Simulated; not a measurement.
# As_Na (0) in a 64-atom cell of NaAsF6 (R-3), part 2 of 2

Wanted: the geometry of As_Na at charge 0 in NaAsF6 (R-3), and the states that it brings. We take a cell of 64 host atoms with 1 Na taken out and 1 As put in.

Plane-wave PAW DFT, PBEsol; relaxation and single points of a defect supercell.

So far: Set-up; Relaxing the atoms, PBEsol.

### 2. Relaxing the atoms, PBEsol (continued)

Level of this step: plane-wave PAW DFT, PBEsol; relaxation of all atoms of a defect supercell.

Relaxation path:

| step | energy less that of the first step (eV) | largest force component (eV/Å) |
| --- | --- | --- |
| 1 | 0.0000 | 3.5562 |
| 2 | -0.9944 | 2.1109 |
| 3 | -1.5431 | 0.4258 |
| 4 | -1.7742 | 0.5381 |
| 5 | -1.8949 | 0.6293 |
| 6 | -1.9512 | 0.2070 |
| 7 | -1.9786 | 0.0654 |
| 8 | -1.9886 | 0.0692 |
| 9 | -1.9910 | 0.0371 |
| 10 | -1.9930 | 0.0323 |
| 11 | -1.9936 | 0.0326 |
| 12 | -1.9937 | 0.0200 |
| 13 | -1.9937 | 0.0199 |

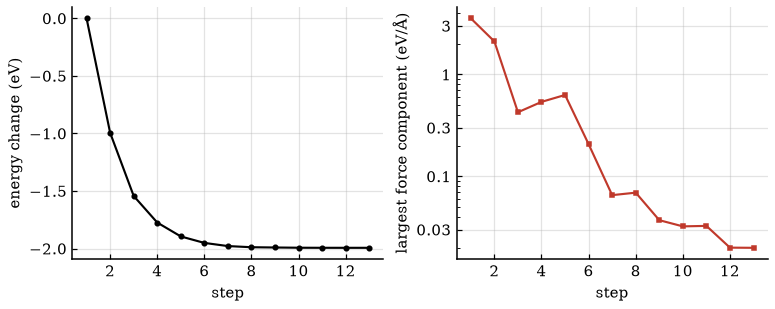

Energy and largest force along the relaxation.

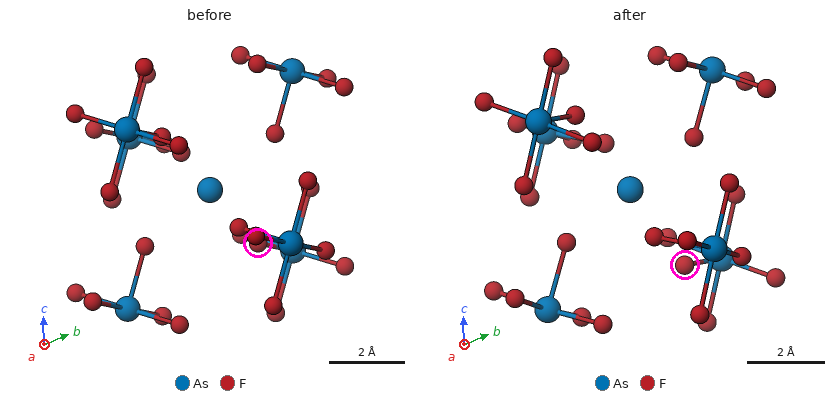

Before and after: the atoms that start within 5 Å of the centre. F16, which moves most, is ringed if it is among them.

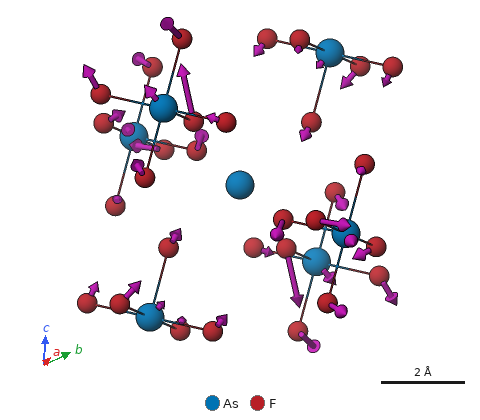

Displacements in the relaxation from the typed sites near the centre, exaggerated, the mean shift taken out; the longest in the cell stands for 0.55 Å.

The atoms that moved most (Å, from the sites as typed, ahead of the random displacement, the mean shift of all atoms taken out):

| atom | dx | dy | dz | length |
| --- | --- | --- | --- | --- |
| F16 | -0.003 | 0.465 | -0.300 | 0.553 |
| F12 | 0.406 | 0.257 | 0.250 | 0.542 |
| F13 | 0.003 | -0.451 | 0.296 | 0.539 |
| F15 | -0.386 | -0.255 | -0.248 | 0.525 |
| F3 | -0.361 | 0.089 | -0.344 | 0.507 |
| F6 | 0.347 | -0.091 | 0.340 | 0.494 |
| F48 | -0.026 | 0.297 | 0.326 | 0.442 |
| F45 | 0.031 | -0.288 | -0.325 | 0.436 |

The largest force component ends at 0.0199 eV/Å, within the tolerance of 0.02 eV/Å. The energy fell by 1.99 eV, counted from the randomly displaced start.

Neighbours of As9 at the end:

| atom | distance (Å) |
| --- | --- |
| F11 | 2.157 |
| F14 | 2.165 |
| F15 | 2.778 |
| F13 | 2.785 |
| F12 | 2.788 |
| F16 | 2.800 |
| F36 | 3.636 |
| F39 | 3.654 |
| F62 | 3.677 |
| F59 | 3.700 |

### 3. Single point

The relaxed structure is kept and the sampling changed to a 2×2×2 shifted mesh. This run also reports how far each state near the gap is spread, and the spin density at the nuclei.

The sampling is now a 2×2×2 shifted mesh.

Input file q0_M2.point/input.yaml:

```yaml
crystal:
  checkpoint: "../q0_M2.relax.run"
  host: checkpoint
basis:
  ecutwfc: 420
  xc_grid: 2
hamiltonian:
  xc: pbesol
kpoints:
  mp_grid: { grid: [2, 2, 2], shift: [0.5, 0.5, 0.5] }
magnetization:
  spin_polarized: true
  initial_magnetization: 2
  spin_locking: { lock_magnetization: hard }
scf:
  occupations: { method: fermi_dirac, width: 0.01 }
  max_iter: 60
output:
  forces: true
  eigenvalues: true
  charged_corrections:
    epsilon: 1.84
    static_epsilon: [3.75, 3.75, 3.97]
    defect_position: [0.25, 0.25, 0.75]
  eigenstates: { localisation: true }
  populations: true
  efg: {}
  band_densities: [{ bands: [v1, v1] }, { bands: [c1, c1] }]
  write_density: true
  write_potential: true
  volumetric_format: npy
  elf: true
checkpoint:
  read: "../q0_M2.relax.run"
  write: "../q0_M2.point.run"
  compress: false
  write_wavefunctions: false
  write_every: 100000
```

Launch:

```bash
$ dft run input.yaml --threads 4 --pin off --max-ram 14131MiB --backend cpu --events-out ev --progress --plain --runs-dir out
```

Numbers of over 12 decimals in the logs are rounded to 6 here.

The log of the run:

```text
[...]
crystal.checkpoint: the structure is that of <dir>, a `relax` run, at its step 13: its result, under pbesol at a charge of 0 e; 64 atoms read, 0 with a starting moment; crystal.structure_sha256 for this input is
[...]
Crystal: 64 atoms, lattice volume = 948.449 Å³
Basis set: ecut = 420 eV, 18487 PW (Γ), exchange–correlation on 160×160×160 points (8 copies of the dense FFT grid, shifted against one another)
Bands: 332, of which v1, the nominal top of the filled ones, is band 267 counted from 1 (266 counted from 0)
Symmetry: 1 space group operations
[...]
k-points: 4 of 8 (time reversal used)
[...]
Starting moments: Σ|m| = 2 μB on 64 of 64 sites; this step starts from the density that it was given
[...]
SCF iter   5: F=-92082.551773 eV  HF=-92082.551773 eV  |F-HF|=3.86e-9  |Δ(HF+E_count)|=   1.05e-7  Δρ=1.47e-6 (↑1.47e-6 ↓1.29e-6)  dr2=4.75e-8  dr2_m=1.06e-9  M=2.000 μB ∫|m|=2.052 μB  ethr=1.87e-11  ⟨swp⟩=8.0  Hψ=14297  notcnv=0
SCF 1 converged in 5 iterations: F = -92082.551773 eV  dr2 = 4.75e-8
[...]
SCF converged after 5 iterations
Magnetization: 2.0000 μB (268.0000 up, 266.0000 down)
Absolute magnetization: 2.0387 μB (∫|ρ↑−ρ↓|, with the PAW one-centre terms)
[...]
Per-site moments (μB) at R_I (Å): [(2.3239036191274152e-5, 0.949156), (0.00245791, 0.716269), (0.00302396, 0.725495), [... 61 left out ...]
Free energy (F): -92082.551773 eV
[...]
Internal energy: -92082.551773 eV  (E = F + TS)
E sigma→0 (E₀):  -92082.551773 eV
Fermi energy:    3.762731 (↑ 3.762731, ↓ 1.891624) eV
[...]
--- Forces (eV/Å), atoms counted from 1 ---
  atom   1  Na    -0.00017464    -0.00235109     0.00308872
  atom   2  As    -0.00818046    -0.00165045    -0.00461966
  [... 6 atoms left out ...]
  atom   9  As    -0.00591994     0.01978353    -0.00895430
  [... 1 atom left out ...]
  atom  11  F     -0.00071069    -0.00415465     0.00093913
  atom  12  F     -0.00462055     0.00166925    -0.00150216
  atom  13  F     -0.00841797    -0.00173109    -0.00564813
  atom  14  F      0.00271223    -0.00067671     0.00204222
  atom  15  F      0.00100973    -0.00405852     0.00066155
  atom  16  F      0.00392903    -0.00752636     0.00611019
  [... 19 atoms left out ...]
  atom  36  F      0.00274836    -0.00101375    -0.00185943
  [... 2 atoms left out ...]
  atom  39  F      0.00110086    -0.00125151     0.00005335
  [... 22 atoms left out ...]
  atom  62  F     -0.00100893    -0.00232841     0.00088343
  [... 2 atoms left out ...]
  max |Σ_I F_I| component: 1.30e-5 eV/Å
--- PAW observables at the nuclei: V_zz in 10²¹ V/m², potentials from the cell's mean, atoms counted from 1 ---
  [... 16 lines on atoms farther from the defect left out ...]
  atom   9  As V_zz =   +60.222882   η = 0.0412   by run symmetry: allowed
            electrostatic potential = -4507.506434 V   contact ρ = 235110.847662 e/Å³   contact ρ_s (e/Å³): all electrons -3.528027, valence -4.504424
  [... 2 lines on atoms farther from the defect left out ...]
  atom  11  F  V_zz =   +19.971643   η = 0.2073   by run symmetry: allowed
[...]
atom  12  F  V_zz =   +20.138018   η = 0.0262   by run symmetry: allowed
[...]
atom  13  F  V_zz =   +20.153103   η = 0.0303   by run symmetry: allowed
[...]
atom  14  F  V_zz =   +20.065833   η = 0.1975   by run symmetry: allowed
[...]
atom  15  F  V_zz =   +20.148403   η = 0.0264   by run symmetry: allowed
[...]
atom  16  F  V_zz =   +20.138171   η = 0.0308   by run symmetry: allowed
[...]
atom  36  F  V_zz =   +20.364400   η = 0.0460   by run symmetry: allowed
[...]
atom  39  F  V_zz =   +20.358827   η = 0.0452   by run symmetry: allowed
[...]
atom  62  F  V_zz =   +19.693557   η = 0.0510   by run symmetry: allowed
[...]
--- Band table (eV; the first three rows and the last of 8) ---
[...]
[... further k-points left out ...]
--- Löwdin populations: 64 sites ---
  site symbol       q [e]    m [muB]
     0     Na      8.1967     0.0002
     1     As     12.7605     0.0057
  [... 6 atoms left out ...]
     8     As     14.3690     1.8141
  [... 1 atom left out ...]
    10      F      7.3976     0.0069
    11      F      7.4309     0.0190
    12      F      7.4317     0.0189
    13      F      7.3989     0.0068
    14      F      7.4309     0.0191
    15      F      7.4319     0.0184
  [... 19 atoms left out ...]
    35      F      7.4431     0.0021
  [... 2 atoms left out ...]
    38      F      7.4433     0.0019
  [... 22 atoms left out ...]
    61      F      7.4635     0.0017
  [... 2 atoms left out ...]
  spilling = 0.004751 (of n_electrons = 534.000000)
--- Band densities, each state counted as filled ---
  window                                       electrons  max residual (eV)  cut levels
  bands: [v1, v1]                    1.000000 + 1.000000             3.1e-4           0
  bands: [c1, c1]                    1.000000 + 1.000000             4.4e-4           0
```

Elapsed: 2.3 min, on 4 threads of Arm Neoverse V2, shared host; peak memory 6 GiB; 8.9 min of CPU time.

Under PBEsol at a 2×2×2 shifted mesh the largest force component on this structure is 0.02 eV/Å.

From eigenstates.tsv, first k-point; energies on the run's zero. The participation number counts the atoms that a state is spread over, of 64; bands count from 0.

| spin | band | energy (eV) | occupation | participation | largest share on | share |
| --- | --- | --- | --- | --- | --- | --- |
| down | 260 | -0.765 | 1.00 | 14.4 | F38 | 0.10 |
| down | 261 | -0.752 | 1.00 | 20.0 | F13 | 0.10 |
| down | 262 | -0.742 | 1.00 | 15.7 | F16 | 0.12 |
| down | 263 | -0.725 | 1.00 | 20.1 | F12 | 0.08 |
| down | 264 | -0.716 | 1.00 | 19.3 | F23 | 0.07 |
| down | 265 | -0.696 | 1.00 | 16.7 | F15 | 0.10 |
| down | 266 | 4.493 | 0.00 | 13.8 | As9 | 0.18 |
| down | 267 | 4.736 | 0.00 | 15.7 | As9 | 0.22 |
| down | 268 | 4.878 | 0.00 | 3.5 | As9 | 0.52 |
| down | 269 | 4.901 | 0.00 | 7.4 | As9 | 0.35 |
| down | 270 | 5.247 | 0.00 | 34.4 | As42 | 0.07 |
| up | 262 | -0.752 | 1.00 | 18.3 | F16 | 0.09 |
| up | 263 | -0.740 | 1.00 | 20.0 | F6 | 0.08 |
| up | 264 | -0.732 | 1.00 | 18.1 | F23 | 0.08 |
| up | 265 | -0.716 | 1.00 | 19.6 | F48 | 0.08 |
| up | 266 | 3.129 | 1.00 | 2.0 | As9 | 0.70 |
| up | 267 | 3.214 | 1.00 | 2.0 | As9 | 0.70 |
| up | 268 | 4.326 | 0.00 | 10.1 | As9 | 0.24 |
| up | 269 | 4.766 | 0.00 | 33.2 | As42 | 0.08 |
| up | 270 | 5.225 | 0.00 | 34.1 | As18 | 0.08 |
| up | 271 | 5.337 | 0.00 | 12.7 | As50 | 0.15 |
| up | 272 | 5.549 | 0.00 | 33.9 | As10 | 0.07 |

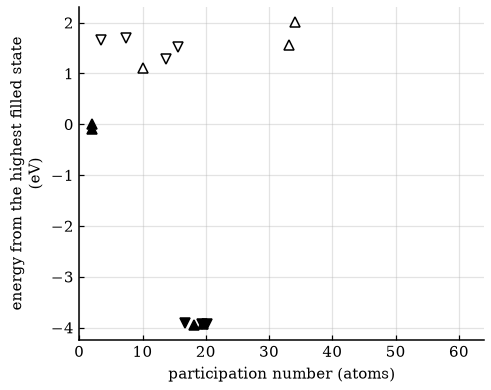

States next to the filling edge at the first k-point: energy against spread. Filled marks are occupied, open marks empty; triangles up and down are the spins.

Under PBEsol at the first k-point of a 2×2×2 shifted mesh, the highest filled state is spin up, spread over 2 of 64 atoms, and the lowest empty one, 1.11 eV above it, is spin up, spread over 10 of 64 atoms.

Valence electrons by atom (Löwdin), nearest atoms first, with the excess over far atoms of the same element, which can also hold differences between inequivalent host sites (the log counts sites from 0):

| atom | distance from the centre (Å) | electrons | excess |
| --- | --- | --- | --- |
| As9 | 0.01 | 14.369 | 1.628 |
| F14 | 2.16 | 7.399 | -0.058 |
| F11 | 2.16 | 7.398 | -0.059 |
| F15 | 2.78 | 7.431 | -0.026 |
| F12 | 2.78 | 7.431 | -0.026 |
| F13 | 2.79 | 7.432 | -0.025 |
| F16 | 2.79 | 7.432 | -0.025 |
| F36 | 3.64 | 7.443 | -0.014 |

The largest moments in the atoms' spheres: As9 0.60, F15 0.02, F12 0.02, F13 0.02, F16 0.02, F11 0.01 μB.

Contact couplings A = (2/3) μ0 ge μB gN μN ρs / (2S h), for each element's most abundant magnetic isotope:

| atom | isotope | distance from the centre (Å) | contact spin density (e/Å³) | A (MHz) |
| --- | --- | --- | --- | --- |
| F15 | 19F | 2.78 | 0.675 | 210.5 |
| F12 | 19F | 2.78 | 0.650 | 202.7 |
| As9 | 75As | 0.01 | -3.53 | -200.7 |
| F13 | 19F | 2.79 | 0.620 | 193.2 |
| F16 | 19F | 2.79 | 0.588 | 183.3 |
| As2 | 75As | 4.12 | 0.955 | 54.3 |
| As58 | 75As | 4.11 | 0.889 | 50.6 |
| As18 | 75As | 3.80 | 0.877 | 49.9 |
| As42 | 75As | 3.79 | 0.817 | 46.5 |
| As34 | 75As | 4.11 | 0.811 | 46.2 |

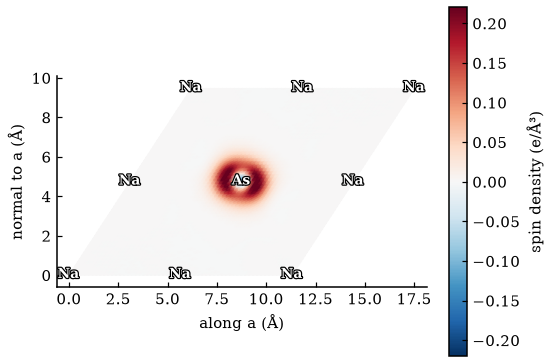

Spin density in the ac plane at fractional y = 0.250, through the centre, with atoms of Na and As within 0.45 Å of it.

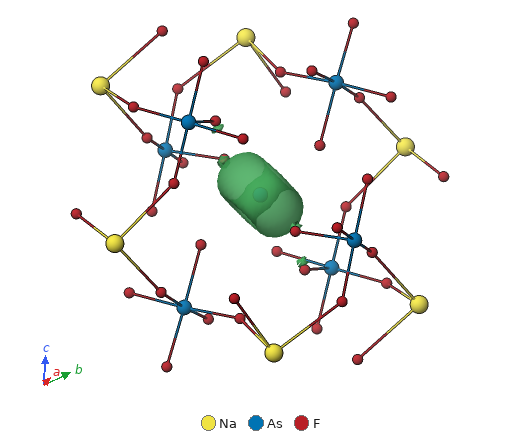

Surfaces of spin density = ±0.098 e/Å³, which hold about 50 % of the integral of its size. The two colours are the two signs. Atoms within 5.5 Å of the centre are drawn.

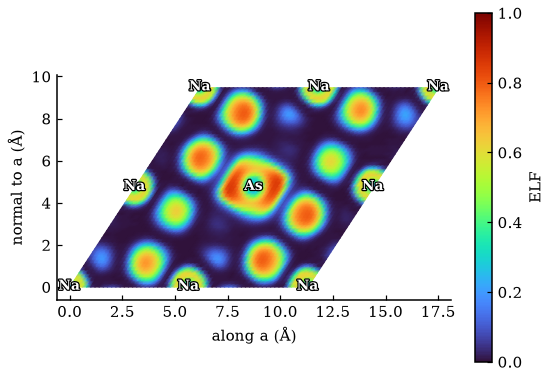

ELF in the ac plane at fractional y = 0.250, through the centre, with atoms of Na and As within 0.45 Å of it. It is the smooth field of the valence electrons, not physical close to the nuclei.

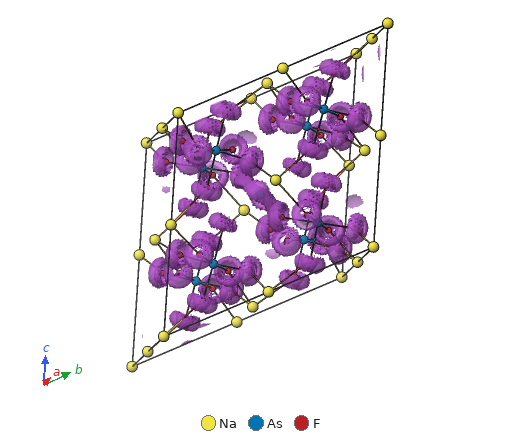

Surface of ELF = 0.8. Bonds to atoms that aren't drawn are left out.

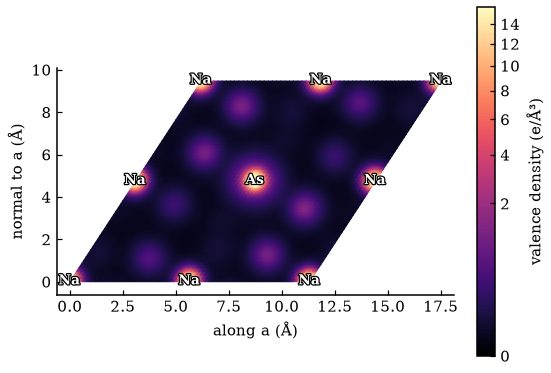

Valence density in the ac plane at fractional y = 0.250, through the centre, with atoms of Na and As within 0.45 Å of it. It is the smooth field of the valence electrons, not physical close to the nuclei. The colour scale is stretched toward low values.

### 4. Results

| Quantity | Value |
| --- | --- |
| charge | 0 |
| total moment | 2.00 μB, locked in the input |
| energy over the lowest state of this charge, uncorrected | 0.96 eV |
| energy gained in the first finished relaxation of this state as set up | 1.99 eV, from the randomly displaced start |
| largest displacement from the ideal sites | 0.55 Å |
| neighbours of As9 | F 2.16, F 2.17, F 2.78, F 2.78, F 2.79, F 2.80 Å |
| move of As9 off its site | 0.01 Å |
| highest filled state at the first k-point | spin up, spread over 2 of 64 atoms |
| lowest empty state at the first k-point | 1.11 eV above it, spin up, spread over 10 of 64 atoms |
| largest contact hyperfine coupling | 211 MHz (19F, F15) |

What this shows: At charge 0 the cell relaxes by 1.99 eV from its start (a figure that depends in part on that start) in its first finished relaxation; after the last one (PBEsol) atoms stand up to 0.55 Å from the ideal sites; at the first k-point the highest filled state is spread over 2 of 64 atoms and the lowest empty one lies 1.11 eV above it. Another run of this charge, with another spin or start, lies 0.96 eV lower under PBEsol at a 2×2×2 shifted mesh, so this is not the ground state. The energy fell by 1.994 eV from the randomly displaced start; against the sites as typed, F16 ends farthest off, by 0.55 Å, once the mean shift is taken out. Limits: PBEsol makes the gap too small and tends to spread out bound carriers.

[Logs are printed without paths, hosts, clocks, repeated set-up lines and the standing remarks that a program may print on its own settings, such as how far it seeks lower states.]

[Hosts, paths, dates, database ids (printed as entryN), source tags and the programs' standing remarks are cut or masked in the printed files.]

[A defect's name tells the site on which it was built; relaxed atoms can leave that site.]

[For some hosts the program warned that the k-mesh of the response run may be too coarse for force constants and the static dielectric constant; such warnings are not shown here.]
